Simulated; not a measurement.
# AlAs (F-43m): the gap up the ladder of methods, part 2 of 2

Aim: the gap of AlAs (F-43m) at several levels of theory on one structure, with the time that each takes.

Density functionals, hybrids and G0W0, plane waves, PAW. Known limits of the many-body steps: not at the basis limit; no spin-orbit coupling.

So far. Step 6 (G0W0@PBE, 8×8×8 mesh, 762 empty bands, screening to 380 …): The gap on the mesh goes from 1.44 eV to 2.24 eV, a correction of +0.79 eV. Between the two edge states, bare exchange in place of the xc potential would open the gap by 5.33 eV, and correlation takes back 4.53 eV. Step 7 (G0W0@HSE06, 8×8×8 mesh, 407 empty bands, screening to …): Against the run with 8×8×8 mesh, 762 empty bands, screening to 380 eV, hard PAW files on PBE, the gap moves by +0.26 eV, while the start moved by +0.63 eV.

In doubt: masses and optical values from hybrid runs of this build are listed as unsure (steps 7, 8), which bears on the screening that GW takes from such a start.

## Step 8: G0W0@PBE0, 8×8×8 mesh, 407 empty bands, screening to 250 eV, hard PAW files

This step: G0W0 on PBE0, plane waves, PAW.

The input, input.yaml:

```yaml
crystal:
  lattice:
    - [0.0, 2.8304, 2.8304]
    - [2.8304, 0.0, 2.8304]
    - [2.8304, 2.8304, 0.0]
  atoms:
    - { symbol: Al, position: [0.0, 0.0, 0.0] }
    - { symbol: As, position: [0.25, 0.25, 0.25] }
kpoints:
  mp_grid: { grid: [8, 8, 8] }
hamiltonian:
  xc: pbe0
  pseudopotentials: { kind: paw, source: dft }
scf:
  occupations: { method: fixed }
gw:
  n_empty_bands: 407
  ecut_chi: 250
  qp_bands: [v2, c2]
  qp_kpoints: band_edges
  screening: { model: contour_deformation }
```

Launch:

```
$ dft run input.yaml --threads 3 --pin off --max-ram 92160MiB --backend cuda --events-out ev --progress --plain --runs-dir out --devices 1 --max-vram 13GiB
```

Numbers of over 12 decimals in the logs are rounded to 6 here.

The log of the run:

```text
GPUs: using 1 of 1 available (devices: 1).
[...]
GPU FFT provider: cuFFT
GPU libraries: cuBLAS 13.8.2, cuFFT 12.4.0, cuSOLVER 12.3.4
Crystal: 2 atoms, lattice volume = 45.350 Å³
Basis set: ecut = 900 eV, 2733 PW (Γ)
Bands: 17, of which v1, the nominal top of the filled ones, is band 13 counted from 1 (12 counted from 0)
Symmetry: 24 space group operations
[...]
k-points: 29 of 512 (time reversal used)
[...]
1    14     10.6114    -8.6889    -3.9226   -12.3071  0.8151    10.3077    10.3070  root
     1    15     12.4549    -6.5402    -4.1568   -10.3737  0.8017    12.1328    12.1317  root
[...]
28    12      2.7666   -14.8597     1.8791   -12.8269  0.7756     2.6127     2.6130  root
    28    13      3.1862   -14.6446     1.6797   -12.8124  0.7830     3.0333     3.0336  root
    28    14     12.0896    -5.8908    -4.0274    -9.4585  0.8072    11.6320    11.6299  root
    28    15     13.6753    -7.5362    -4.5750   -11.7214  0.7874    13.2876    13.2855  root
[key lines of the parts left out:]
Free energy (F): -7290.097172 eV
Fermi energy:    6.304514 eV
```

Elapsed: 4.1 min, on 1 × NVIDIA H100 80GB HBM3 (shared by 6 runs) with 3 threads of AMD EPYC 7R13 (Zen 3), shared host; peak memory 7.7 GiB.

This step gave:

| Item | Value |
| --- | --- |
| bands summed | 420 |
| RPA ε∞ on this mesh (eigenvalues) | 6.260, 6.260, 6.260 |
| plane waves in the screening matrix | 411 |
| G0W0 gap on the mesh | 2.669 eV |
| k of the valence top | 0, 0, 0 |
| k of the conduction bottom | 0, -0.5, -0.5 |
| starting gap on the mesh | 2.724 eV |
| least direct G0W0 gap on the computed points | 3.573 eV |

Against the run with 8×8×8 mesh, 407 empty bands, screening to 250 eV, hard PAW files on HSE06, the gap moves by +0.17 eV, while the start moved by +0.65 eV.

## Step 9: G0W0@LDA, 8×8×8 mesh, 407 empty bands, screening to 250 eV, hard PAW files

This step: G0W0 on LDA, plane waves, PAW.

Edit input.yaml of step 8 so:

```diff
@@ -11,3 +11,3 @@
 hamiltonian:
-  xc: pbe0
+  xc: lda
   pseudopotentials: { kind: paw, source: dft }
```

The log of the run:

```text
GPUs: using 1 of 1 available (devices: 1).
[...]
GPU FFT provider: cuFFT
GPU libraries: cuBLAS 13.8.2, cuFFT 12.4.0, cuSOLVER 12.3.4
Crystal: 2 atoms, lattice volume = 45.350 Å³
Basis set: ecut = 900 eV, 2733 PW (Γ)
Bands: 17, of which v1, the nominal top of the filled ones, is band 13 counted from 1 (12 counted from 0)
Symmetry: 24 space group operations
[...]
k-points: 29 of 512 (time reversal used)
[...]
1    15     11.3811    -6.7668    -4.5845   -11.6560  0.7587    11.6875    11.6857  root
[...]
28    12      3.6468   -14.8139     2.2206   -11.9452  0.7227     2.9867     2.9987  root
    28    13      4.0057   -14.5301     1.9559   -11.9445  0.7341     3.3660     3.3760  root
    28    14     11.0979    -6.2179    -4.4014   -10.7604  0.7655    11.2393    11.2389  root
    28    15     12.4068    -7.9199    -5.0828   -13.3292  0.7365    12.7357    12.7333  root
[key lines of the parts left out:]
SCF converged after 7 iterations
Free energy (F): -7181.116626 eV
Fermi energy:    6.839074 eV
```

Run time: 2.7 min. Hardware: 1 × NVIDIA H100 80GB HBM3 (shared by 6 runs) with 3 threads; peak memory 2.6 GiB; 4.8 min of CPU time.

Numbers from this step:

- bands summed: 420
- RPA ε∞ on this mesh (eigenvalues): 9.629, 9.629, 9.629
- plane waves in the screening matrix: 411
- G0W0 gap on the mesh: 2.139 eV
- k of the valence top: 0, 0, 0
- k of the conduction bottom: 0, -0.5, -0.5
- starting gap on the mesh: 1.349 eV
- least direct G0W0 gap on the computed points: 2.885 eV

Against the run with 8×8×8 mesh, 407 empty bands, screening to 250 eV, hard PAW files on PBE0, the gap moves by −0.53 eV, while the start moved by −1.37 eV.

## Step 10: The ladder

Times are wall times on 1 × NVIDIA H100 80GB HBM3 (shared by 6 runs) with 3 threads of AMD EPYC 7R13 (Zen 3), shared host. The host was busy with other work, so they are no guide to cost. G0W0 rows are gaps on the mesh, lowered by the amount that the mesh misses the start's edges, a rough step that assumes the same correction there, and left as they are where G0W0 moved an edge; those marked * are gaps on the mesh alone. Each GW time includes its own self-consistent start, and the row with a band path holds that path's cost.

```csv
level,mesh,"empty bands, cutoff",gap (eV),least direct gap (eV),time
PBE,8×8×8,-,1.45,2.06,16 s
PBE+SOC,8×8×8,-,1.35,1.96,6.7 s
HSE06,4×4×4,-,2.09,2.99,13 s
HSE06+SOC,4×4×4,-,1.99,2.89,19 s
G0W0@PBE,8×8×8,"762, 380 eV",2.24,-,8.7 min
G0W0@HSE06,8×8×8,"407, 250 eV",2.50,-,6.2 min
G0W0@PBE0*,8×8×8,"407, 250 eV",2.67,-,4.1 min
G0W0@LDA*,8×8×8,"407, 250 eV",2.14,-,2.7 min
```

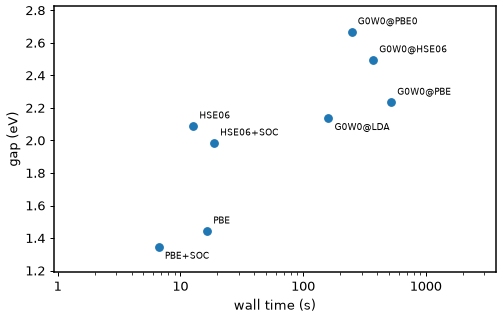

Gap against wall time for each level.

## Step 11: Summary of results

- PBE: 1.45 eV
- PBE+SOC: 1.35 eV
- HSE06: 2.09 eV
- HSE06+SOC: 1.99 eV
- G0W0@PBE: 2.24 eV (775 bands)
- G0W0@HSE06: 2.50 eV (420 bands)
- G0W0@PBE0: 2.67 eV (420 bands, on the mesh alone)
- G0W0@LDA: 2.14 eV (420 bands, on the mesh alone)
- how G0W0 is read: gap on the mesh, lowered by the amount that the mesh misses the start's edges, a rough step that assumes the same correction there
- known limits: not at the basis limit; no spin-orbit coupling

What this shows: The lowest rung within 0.25 eV of G0W0@PBE is HSE06 (2.09 eV), though that yardstick moves with the start of G0W0. Of the functionals, HSE06 lies nearest G0W0@PBE (−0.15 eV), at 0.024 times its time. The G0W0 values span 0.53 eV over their starting points, which themselves span 1.37 eV. Spin-orbit coupling changes the PBE gap by −0.10 eV; only rows marked SOC hold it. The G0W0 rows differ in bands and cutoff, so their differences hold a basis part of either sign. Against experiment, by G0W0@PBE: the direct gap of 2.99 eV lies −0.03 eV from the measured 3.018 eV (direct, 300 K, quoted 2023). An exciton line or allowed optical edge lies below the quasiparticle gap by the binding energy; a forbidden edge can push the onset above it. The calculation has static nuclei and no excitons; a measured gap holds zero-point and thermal motion, which mostly lowers it. Bands and cutoff are finite, so the gap is not at the basis limit. The miss can reach some tenths of an eV and take either sign; the mesh is an error of its own.

[Paths, hosts, dates, memory and timing lines, banners, echoed tables and standing remarks are left out of the program output.]

[Logs are printed without paths, hosts, clocks, repeated set-up lines and the standing remarks that a program may print on its own settings, such as how far it seeks lower states.]

[Runs of the session that timed out or met a known fault of the program may be left out.]

[Cells called generated may have been cut or substituted from an entry of the Crystallography Open Database or the Materials Project.]

[Hosts, paths, dates, database ids (printed as entryN), source tags and the programs' standing remarks are cut or masked in the printed files.]
